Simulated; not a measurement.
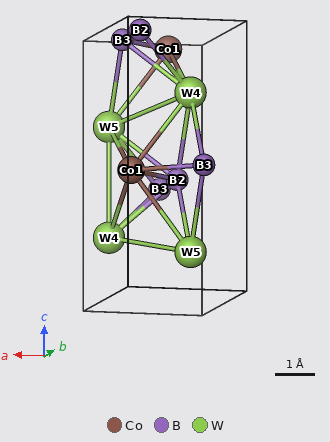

The structure (ball-and-stick view of the cell 2 times as large as that of the calculation, set on its symmetry axes, seen at an oblique angle; atoms are numbered from 1 in the order of the input).

**Mending a single-point calculation on CoW2B2**

System: CoW2B2 (Immm, 5 atoms in the cell).
Method of the first run: DFT PBE, scalar-relativistic, plane waves, PAW, no spin polarisation.

The structure derives from an entry of the Crystallography Open Database. The run did not end well. Text and figures count atoms from 1; the logs count them from 0 in places.

**The input, the first run**
```yaml
crystal:
  lattice:
    - [-1.5885, 2.282, 3.5375]
    - [1.5885, -2.282, 3.5375]
    - [1.5885, 2.282, -3.5375]
  atoms:
    - { symbol: Co, position: [0.117, 0.307, 0.492] }
    - { symbol: B, position: [0.817, 0.807, 0.692] }
    - { symbol: B, position: [0.417, 0.807, 1.292] }
    - { symbol: W, position: [0.412, 1.102, 0.992] }
    - { symbol: W, position: [0.822, 0.512, 0.992] }
basis:
  ecutwfc: 230
kpoints:
  mp_grid: { grid: [6, 6, 6] }
hamiltonian:
  xc: pbe
scf:
  occupations: { method: gaussian, width: 0.1 }
  max_iter: 1
output:
  forces: true
  stress: true
  eigenvalues: true
```

Launched with:
```bash
dft run input.yaml --threads 1 --pin off --max-ram 1331MiB --backend cpu --events-out ev --progress --plain --runs-dir out
```

Hardware: 1 thread of an Arm (aarch64) CPU, shared host.

**Output, shortened to warnings, some set-up lines, iterations and results (the first run)**
```
Warning: basis.ecutwfc = 230 eV is below the records' recommended 420 eV, and the density's cutoff is lower with it unless basis.ecutrho_ratio is high enough to keep the records' density cutoff: compare with a run at a higher cutoff
Error: did not converge after 1 iterations: dr2 = 3.65e0 (threshold 1.00e-7), under the density mixer `msr1`, which `scf.mixing.algorithm: auto` chose by the deck's other keys (type `scf.mixing.algorithm: msr1` to keep it); raise `scf.max_iter`, which need not help a stalled SCF, or adjust the mixing (`scf.mixing`) or, under a smearing, its width (`scf.occupations.width`, in either direction: …
Basis set: ecut = 230 eV, 407 PW (Γ), exchange–correlation on 48×48×48 points (8 copies of the dense FFT grid, shifted against one another)
Symmetry: 8 space group operations
k-points: 46 of 216
Initial density: superposition of atomic densities (neutral atoms: chi_scale 0, normalization atom), corrected by the library's trained network
[...]
SCF iter   1: F=—  HF=-26199.858410 eV  |F-HF|=—  |Δ(HF+E_count)|=         —  Δρ=1.23e-1  dr2=3.65e0  ethr=1.77e-3  ⟨swp⟩=4.0  Hψ=12013  notcnv=0
preconditioner: auto → Kerker (q_TF=auto, 2.726 Å⁻¹)  [metal: Δε(μ)=0.066 eV  Ē_g=6.550 eV  σ=0.100 eV  W_gap=0.33  n_scr=14 (ndim 8)  ℏωp=26.9 eV  f_vac=0.000  D(μ)=1.79/eV (n_scr^D=14)]
[...]
```

What should be changed in this input?

The run did not converge: “did not converge after 1 iterations: dr2 = 3.65e0 (threshold 1.00e-7), under the density mixer `msr1`, which `scf.mixing.algorithm: auto` chose by the deck's other keys (type `scf.mixing.algorithm: msr1` to keep it) …” Its last values are not results. Warnings of the run: the cutoff is below the recommended one.

A run of the same system that converges differs from this input as follows (lines with − go, lines with + come):
```diff
-  max_iter: 1
+  max_iter: 87
```

**Output, shortened to warnings, some set-up lines, iterations and results (the second run)**
```
Warning: basis.ecutwfc = 230 eV is below the records' recommended 420 eV, and the density's cutoff is lower with it unless basis.ecutrho_ratio is high enough to keep the records' density cutoff: compare with a run at a higher cutoff
Basis set: ecut = 230 eV, 407 PW (Γ), exchange–correlation on 48×48×48 points (8 copies of the dense FFT grid, shifted against one another)
Symmetry: 8 space group operations
k-points: 46 of 216
Initial density: superposition of atomic densities (neutral atoms: chi_scale 0, normalization atom), corrected by the library's trained network
[...]
SCF iter   1: F=—  HF=-26199.859241 eV  |F-HF|=—  |Δ(HF+E_count)|=         —  Δρ=1.22e-1  dr2=3.63e0  ethr=1.77e-3  ⟨swp⟩=5.3  Hψ=4976  notcnv=0
SCF iter   2: F=—  HF=-26199.089914 eV  |F-HF|=—  |Δ(HF+E_count)|=   7.69e-1  Δρ=2.78e-2  dr2=9.42e-2  ethr=1.77e-3  ⟨swp⟩=2.0  Hψ=3180  notcnv=0  defer=40
SCF iter   3: F=—  HF=-26198.952005 eV  |F-HF|=—  |Δ(HF+E_count)|=   1.38e-1  Δρ=1.81e-2  dr2=1.60e-1  ethr=1.85e-4  ⟨swp⟩=2.0  Hψ=2765  notcnv=0  defer=40
SCF iter   4: F=—  HF=-26198.929552 eV  |F-HF|=—  |Δ(HF+E_count)|=   2.25e-2  Δρ=2.44e-3  dr2=1.43e-3  ethr=1.85e-4  ⟨swp⟩=1.8  Hψ=1560  notcnv=0  defer=40
SCF iter   5: F=—  HF=-26198.928963 eV  |F-HF|=—  |Δ(HF+E_count)|=   5.89e-4  Δρ=8.73e-4  dr2=2.19e-4  ethr=2.81e-6  ⟨swp⟩=1.9  Hψ=1875  notcnv=0  defer=39
SCF iter   6: F=—  HF=-26198.928905 eV  |F-HF|=—  |Δ(HF+E_count)|=   5.82e-5  Δρ=3.36e-4  dr2=4.31e-5  ethr=4.30e-7  ⟨swp⟩=1.7  Hψ=1560  notcnv=0  defer=39
SCF iter   7: F=—  HF=-26198.928898 eV  |F-HF|=—  |Δ(HF+E_count)|=   6.66e-6  Δρ=7.36e-5  dr2=3.09e-6  ethr=8.46e-8  ⟨swp⟩=1.4  Hψ=1414  notcnv=0  defer=39
SCF iter   8: F=-26198.928898 eV  HF=-26198.928898 eV  |F-HF|=7.51e-8  |Δ(HF+E_count)|=   2.91e-7  Δρ=1.25e-5  dr2=8.81e-8  ethr=1.96e-10  ⟨swp⟩=6.8  Hψ=5444  notcnv=0
SCF 1 converged in 8 iterations: F = -26198.928898 eV  dr2 = 8.81e-8
SCF converged after 8 iterations
Free energy (F): -26198.928898 eV
Harris-Foulkes:  -26198.928898 eV  (|F-HF|=7.51e-8)
Internal energy: -26198.919789 eV  (E = F + TS)
E sigma→0 (E₀):  -26198.924343 eV
Entropy (-TS):   -0.009109 eV (-1.822 meV/atom)
Fermi energy:    21.102533 eV
--- Per-component energies (eV) ---
  E_band       = -348.027655
  E_kinetic    = 1472.467077
  E_local      = -4565.226203  (includes V_loc(G=0)·N_el)
  E_nonlocal   = 516.642027
  E_hartree    = 1912.594964
  E_xc         = -760.425435
  E_vxc        = -764.141271  (∫ρ·V_xc dr)
  E_paw        = -18837.939122  (= ΣΔE_a)
  E_vpaw       = -832.964797  (= ΣTr[D̂ρ^β])
  E_aug_tail   = -0.014140  (compensation charges beyond the density's cutoff)
  E_ewald      = -5937.018957
  E_smearing   = -0.009109  (= −TS)
  E_closure    = 0.000000  (closes the sum)
  Σ components = -26198.928898   (vs F -26198.928898, Δ=0.00e0)
--- Forces (eV/Å), atoms counted from 1 ---
  atom   1  Co     0.00000000    -0.00000000    -0.00000000
  atom   2  B     -0.00000000     0.58847242     0.00000000
  atom   3  B      0.00000000    -0.58847242     0.00000000
  atom   4  W     -0.00000000    -0.00000000     0.73068350
  atom   5  W      0.00000000     0.00000000    -0.73068350
  max |Σ_I F_I| component: 1.11e-16 eV/Å
--- Stress (GPa, compression-positive) ---
        1.228805       0.000000       0.000000
        0.000000       8.677569       0.000000
        0.000000       0.000000       9.488760
  P = ⅓ Tr σ = 6.4650 GPa (64.650 kbar)
```

**The two runs side by side**

```csv
quantity,the first run,the second run
outcome,not converged,converged
free energy per atom (eV),–,−5239.7858
gap on the mesh (eV),–,0.00
pressure (GPa),–,6.47
volume per atom (Å³),–,10.26
largest force (eV/Å),–,0.731
SCF iterations,–,8
irreducible k-points,–,46
plane waves at Γ,–,407
wall time (shared host),2.5 s,5 s
```

Notes on the second run: The program warns: the cutoff is below the recommended one. The run has no spin polarisation, so a magnetic state may lie lower. Spin–orbit coupling is left out, which matters for W.
